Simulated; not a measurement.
**C2H2Cl2O: single points with varied inputs**

Aim: run C2H2Cl2O under a spread of inputs, and see what each costs and gives.

The runs use an electronic-structure code, Gaussian basis; the settings change from run to run.

## Step 1: The relaxed structure

An earlier PBE0-D4 in a triple-zeta def2 set relaxation fixed the geometry.

SMILES `ClC1(Cl)CO1`, 7 atoms, charge 0, spin multiplicity 1.

Atoms are counted from 1 here; the program's logs count them from 0.

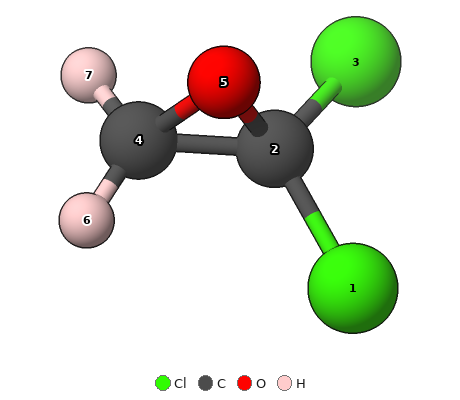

The geometry (chlorine green, carbon dark grey, oxygen red, hydrogen pink); atoms are numbered from 1 in the order of the file.

## Step 2: PBEsol/def2-SVP

This run has charge -1, multiplicity 2, restricted open-shell orbitals, atoms shaken by 0.08 Å, D3(BJ) dispersion.

in.yaml reads:

```yaml
crystal:
  periodic: [false, false, false]
  atoms:
    - {symbol: Cl, position_ang: [-1.168590, -1.420908, 1.099568]}
    - {symbol: C, position_ang: [0.105984, -0.426012, 0.353069]}
    - {symbol: Cl, position_ang: [1.371437, -1.427946, -0.345620]}
    - {symbol: C, position_ang: [-0.018907, 0.760103, -0.276600]}
    - {symbol: O, position_ang: [0.569958, 0.717550, 0.702815]}
    - {symbol: H, position_ang: [-1.208649, 1.092869, -0.259631]}
    - {symbol: H, position_ang: [0.311999, 0.999094, -1.121272]}
basis:
  gaussian: {orbitals: def2-SVP}
total_charge: -1
magnetization: {spin_polarized: false, initial_magnetization: 1}
hamiltonian: {xc: {name: PBEsol}, dispersion: d3bj}
```

Started as:

```sh
> dft run in.yaml --threads 2 --pin off --events-out ev --progress --plain --max-ram 4352MiB
```

Output:

```text
Functional definition: PBEsol
  name "PBEsol"
  cite "Perdew et al., Phys. Rev. Lett. 100, 136406 (2008) doi:10.1103/PhysRevLett.100.136406"
  cite "Perdew, Burke & Ernzerhof, Phys. Rev. Lett. 77, 3865 (1996) doi:10.1103/PhysRevLett.77.3865"
  parent pbesol
  exchange = pbesol_x
  correlation = pbesol_c
965 factors; their error is unknown
mean field evaluation 1: about -29107.3913 eV, gradient 4.3e1 eV
mean field evaluation 2: about -29073.0721 eV, gradient 1.1e2 eV
mean field evaluation 4: about -29112.5462 eV, gradient 1.0e1 eV
mean field evaluation 8: about -29112.7597 eV, gradient 8.7e-2 eV
mean field evaluation 16: about -29112.7064 eV, gradient 9.2e-5 eV
mean field evaluation 32: about -29107.7483 eV, gradient 3.8e1 eV
mean field -29112.70644692 eV, -1069.8722286230 hartree, gradient 2.5e-5 eV, S^2 0.750000; 4 other end points of the search recorded, 0 dependent functions left out
reference -29112.70647238 eV, -1069.8722295588 hartree; 29, 28 occupied and 59, 60 virtual orbitals, 965 factors
Total energy: -29112.77205097 eV, -1069.8746395274 hartree
```

Wall time 3.6 s (2 threads of Arm Neoverse V2, shared host).

## Step 3: wB97M-V/def2-SVP

in.yaml reads:

```yaml
crystal:
  periodic: [false, false, false]
  atoms:
    - {symbol: Cl, position_ang: [-1.132682, -1.389059, 1.139341]}
    - {symbol: C, position_ang: [0.126485, -0.542134, 0.270482]}
    - {symbol: Cl, position_ang: [1.328968, -1.633906, -0.377405]}
    - {symbol: C, position_ang: [-0.152227, 0.722405, -0.385989]}
    - {symbol: O, position_ang: [0.593311, 0.607837, 0.842495]}
    - {symbol: H, position_ang: [-1.139017, 1.161726, -0.281944]}
    - {symbol: H, position_ang: [0.436461, 1.005030, -1.252679]}
basis:
  gaussian: {orbitals: def2-SVP}
hamiltonian: {xc: {name: wB97M-V}}
output: {forces: true}
```

Same command.

Output:

```text
Functional definition: wB97M-V
  name "wB97M-V"
  cite "Mardirossian & Head-Gordon, J. Chem. Phys. 144, 214110 (2016) doi:10.1063/1.4952647"
  cite "Becke, J. Chem. Phys. 107, 8554 (1997) doi:10.1063/1.475007"
  cite "Vydrov & Van Voorhis, J. Chem. Phys. 133, 244103 (2010) doi:10.1063/1.3521275"
  # Of w^i u^j: cxij and so on, Table III.
  parameter omega = 0.3/bohr
  parameter cx = 0.15
  parameter cx01 = 1.007
  parameter cx10 = 0.259
  parameter css00 = 0.443
  parameter css04 = -1.437
  parameter css10 = -4.535
  parameter css20 = -3.390
  parameter css43 = 4.278
  parameter cos00 = 1.000
  parameter cos10 = 1.358
  parameter cos20 = 2.924
  parameter cos21 = -8.812
  parameter cos60 = -1.390
  parameter cos61 = 9.142
  parameter b = 6.0
  parameter c = 0.01
  gx(w, u) = 1 - cx + cx01*u + cx10*w
  gss(w, u) = css00 + css04*u^4 + css10*w + css20*w^2 + css43*w^4*u^3
  gos(w, u) = cos00 + cos10*w + (cos20 + cos21*u)*w^2 + (cos60 + cos61*u)*w^6
  exchange = spin_sum(e_x_unif_sr(omega)*gx(b97_w, b97_u_x)) + cx*exact_x_sr(omega) + exact_x_lr(omega)
  correlation = spin_sum(e_c_pw_mod_same_spin*gss(b97_w, b97_u_same))
      + integral(e_c_pw_mod_opposite_spin*gos(b97_w_opposite, b97_u_opposite)) + vv10(b, c)
841 factors; integrals over basis functions are off by at most 1.2e-3 eV
189 factors; integrals over basis functions are off by at most 5.2e-6 eV
mean field evaluation 1: about -29181.3506 eV, gradient 3.4e1 eV
mean field evaluation 2: about -29180.9488 eV, gradient 4.0e1 eV
mean field evaluation 4: about -29183.7380 eV, gradient 1.5e0 eV
mean field evaluation 8: about -29183.8998 eV, gradient 9.4e-2 eV
mean field evaluation 16: about -29183.8998 eV, gradient 3.2e-5 eV
mean field -29183.89984489 eV, -1072.4885377420 hartree, gradient 3.2e-5 eV, S^2 0.000000; 0 other end points of the search recorded, 0 dependent functions left out
the calculation of the forces begins
reference -29183.89987144 eV, -1072.4885387176 hartree; 28, 28 occupied and 60, 60 virtual orbitals, 841 factors
Total energy: -29183.89987144 eV, -1072.4885387176 hartree
Atom 0 at    -1.132682    -1.389059     1.139341 Å, force    -0.230799    -0.120722     0.151986 eV/Å
Atom 1 at     0.126485    -0.542134     0.270482 Å, force     0.087789     0.001402     0.142335 eV/Å
Atom 2 at     1.328968    -1.633906    -0.377405 Å, force     0.218935    -0.165473    -0.125120 eV/Å
Atom 3 at    -0.152227     0.722405    -0.385989 Å, force     0.111453     0.113115     0.162655 eV/Å
Atom 4 at     0.593311     0.607837     0.842495 Å, force    -0.044342    -0.027102    -0.067593 eV/Å
Atom 5 at    -1.139017     1.161726    -0.281944 Å, force    -0.306406     0.122756     0.012597 eV/Å
Atom 6 at     0.436461     1.005030    -1.252679 Å, force     0.163370     0.076024    -0.276859 eV/Å
Dipole moment:    -0.186452     0.194120    -0.333948 e Å
```

It took 7 s on 2 threads of Arm Neoverse V2, shared host.

Largest force 0.330 eV/Å, dipole 2.06 D.

## Step 4: wB97X/aug-pcseg-2

This run has charge -1, multiplicity 2.

in.yaml: that of step 3 with these lines changed.

```diff
@@ -11,4 +11,6 @@
 basis:
-  gaussian: {orbitals: def2-SVP}
-hamiltonian: {xc: {name: wB97M-V}}
+  gaussian: {orbitals: aug-pcseg-2}
+total_charge: -1
+magnetization: {spin_polarized: true, initial_magnetization: 1}
+hamiltonian: {xc: {name: wB97X}}
 output: {forces: true}
```

The command is unchanged.

Output:

```text
Functional definition: wB97X
  name "wB97X"
  cite "Chai & Head-Gordon, J. Chem. Phys. 128, 084106 (2008) doi:10.1063/1.2834918"
  cite "Becke, J. Chem. Phys. 107, 8554 (1997) doi:10.1063/1.475007"
  parameter omega = 0.3/bohr
  parameter cx = 0.157706
  parameter cx1 = 0.726479
  parameter cx2 = 1.04760
  parameter cx3 = -5.70635
  parameter cx4 = 13.2794
  parameter css1 = -4.33879
  parameter css2 = 18.2308
  parameter css3 = -31.7430
  parameter css4 = 17.2901
  parameter cos1 = 2.37031
  parameter cos2 = -11.3995
  parameter cos3 = 6.58405
  parameter cos4 = -3.78132
  # The coefficients of nought are those of the uniform gas.
  exchange = spin_sum(e_x_unif_sr(omega)*poly(b97_u_x, 1 - cx, cx1, cx2, cx3, cx4)) + cx*exact_x_sr(omega)
      + exact_x_lr(omega)
  correlation = spin_sum(e_c_pw_same_spin*poly(b97_u_same, 1, css1, css2, css3, css4))
      + integral(e_c_pw_opposite_spin*poly(b97_u_opposite, 1, cos1, cos2, cos3, cos4))
1381 factors; their error is unknown
499 factors; integrals over basis functions are off by at most 4.0e-5 eV
mean field evaluation 1: about -29194.8007 eV, gradient 2.7e1 eV
mean field evaluation 2: about -29194.7865 eV, gradient 3.2e1 eV
mean field evaluation 4: about -29198.5617 eV, gradient 1.9e0 eV
mean field evaluation 8: about -29198.6495 eV, gradient 1.8e-1 eV
mean field evaluation 16: about -29198.7146 eV, gradient 1.5e-2 eV
mean field evaluation 32: about -29198.7146 eV, gradient 4.8e-4 eV
mean field evaluation 64: about -29198.2479 eV, gradient 1.9e0 eV
mean field -29198.71463239 eV, -1073.0329711406 hartree, gradient 8.4e-7 eV, S^2 0.750267; 6 other end points of the search recorded, 0 dependent functions left out
the calculation of the forces begins
reference -29198.71463316 eV, -1073.0329711691 hartree; 29, 28 occupied and 255, 256 virtual orbitals, 1381 factors
Total energy: -29198.71463316 eV, -1073.0329711691 hartree
Atom 0 at    -1.132682    -1.389059     1.139341 Å, force    -0.035012    -0.085636     0.092951 eV/Å
Atom 1 at     0.126485    -0.542134     0.270482 Å, force    -0.035865     0.350564    -0.114725 eV/Å
Atom 2 at     1.328968    -1.633906    -0.377405 Å, force     0.085584    -0.097647     0.018643 eV/Å
Atom 3 at    -0.152227     0.722405    -0.385989 Å, force    -0.056082    -0.017830    -0.088115 eV/Å
Atom 4 at     0.593311     0.607837     0.842495 Å, force     0.055909    -0.170246     0.118222 eV/Å
Atom 5 at    -1.139017     1.161726    -0.281944 Å, force     0.071324     0.002585    -0.061910 eV/Å
Atom 6 at     0.436461     1.005030    -1.252679 Å, force    -0.085858     0.018210     0.034935 eV/Å
Dipole moment:     0.883930    -2.604489     1.855072 e Å
```

Run time: 5.2 min. Hardware: 2 threads of Arm Neoverse V2, shared host; peak memory 1.3 GiB.

Largest force 0.371 eV/Å, ⟨S²⟩ 0.750.

## Step 5: CAM-B3LYP/def2-mTZVPP

Set apart from the defaults: high accuracy.

in.yaml: that of step 4 with these lines changed.

```diff
@@ -11,6 +11,4 @@
 basis:
-  gaussian: {orbitals: aug-pcseg-2}
-total_charge: -1
-magnetization: {spin_polarized: true, initial_magnetization: 1}
-hamiltonian: {xc: {name: wB97X}}
-output: {forces: true}
+  gaussian: {orbitals: def2-mTZVPP}
+hamiltonian: {xc: {name: CAM-B3LYP}}
+accuracy: high
```

The command is unchanged.

Output:

```text
Functional definition: CAM-B3LYP
  name "CAM-B3LYP"
  cite "Yanai, Tew & Handy, Chem. Phys. Lett. 393, 51 (2004) doi:10.1016/j.cplett.2004.06.011"
  cite "Iikura, Tsuneda, Yanai & Hirao, J. Chem. Phys. 115, 3540 (2001) doi:10.1063/1.1383587"
  cite "Becke, Phys. Rev. A 38, 3098 (1988) doi:10.1103/PhysRevA.38.3098"
  cite "Lee, Yang & Parr, Phys. Rev. B 37, 785 (1988) doi:10.1103/PhysRevB.37.785"
  cite "Vosko, Wilk & Nusair, Can. J. Phys. 58, 1200 (1980) doi:10.1139/p80-159"
  parameter alpha = 0.19
  parameter beta = 0.46
  parameter omega = 0.33/bohr
  parameter ac = 0.81
  # Exact exchange under (alpha + beta erf(omega r))/r, Becke's under what is left of 1/r.
  exchange = (1 - alpha - beta)*b88_x + beta*b88_x_sr(omega) + alpha*exact_x + beta*exact_x_lr(omega)
  correlation = (1 - ac)*vwn5_c + ac*lyp_c
2496 factors; integrals over basis functions are off by at most 3.7e-9 eV
455 factors; integrals over basis functions are off by at most 2.0e-9 eV
mean field evaluation 1: about -29195.2864 eV, gradient 4.0e1 eV
mean field evaluation 2: about -29193.3278 eV, gradient 5.4e1 eV
mean field evaluation 4: about -29198.0951 eV, gradient 2.0e0 eV
mean field evaluation 8: about -29198.2698 eV, gradient 2.2e-1 eV
mean field evaluation 16: about -29198.2699 eV, gradient 4.3e-5 eV
mean field -29198.26988080 eV, -1073.0166268213 hartree, gradient 2.2e-8 eV, S^2 0.000000; 0 other end points of the search recorded, 0 dependent functions left out
reference -29198.26989859 eV, -1073.0166274748 hartree; 28, 28 occupied and 98, 98 virtual orbitals, 2496 factors
Total energy: -29198.26989859 eV, -1073.0166274748 hartree
```

Wall time 8 s (2 threads of Arm Neoverse V2, shared host); peak memory 0.62 GiB.

[end of part 1 of 2]
